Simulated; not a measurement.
# Heat capacity of Ba from its phonons

Barium (Ba) in the cubic space group Im3̄m, with a = 5.023 Å. The phonons behind the curve were computed with PBE from force constants that density-functional perturbation theory gave on 4 × 4 × 4 wavevectors (a plane-wave cutoff of 585 eV and 12 × 12 × 12 k-points).

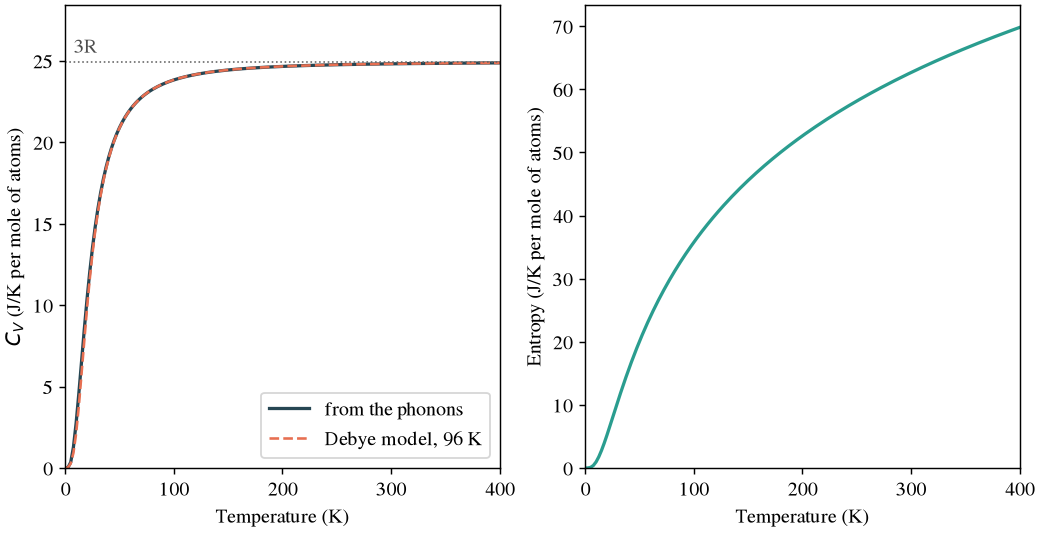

At 300 K the heat capacity is 24.8 J/K per mole of atoms, 99 % of the classical 3R = 24.9. It passes half of the classical value at 23 K. The highest phonon frequency is 73 cm⁻¹, which corresponds to 105 K: far below that temperature the stiffest modes are hardly excited. The dashed line is a Debye model with 96 K, taken from the second moment of the spectrum. It departs most near 12 K, where it is 0.8 J/K lower than the sum over the computed modes. The vibrational entropy at 300 K is 62.7 J/K per mole of atoms. The calculation is harmonic and at constant volume, so a measured heat capacity at constant pressure lies somewhat higher at high temperature.

Cost of the run (DFPT phonons, PBE, Ba, 1 atom, k-mesh 12×12×12, cutoff 585 eV, q-mesh 4×4×4): 1.9 min of wall time on 4 threads of Intel Xeon at 2.70GHz, shared host.
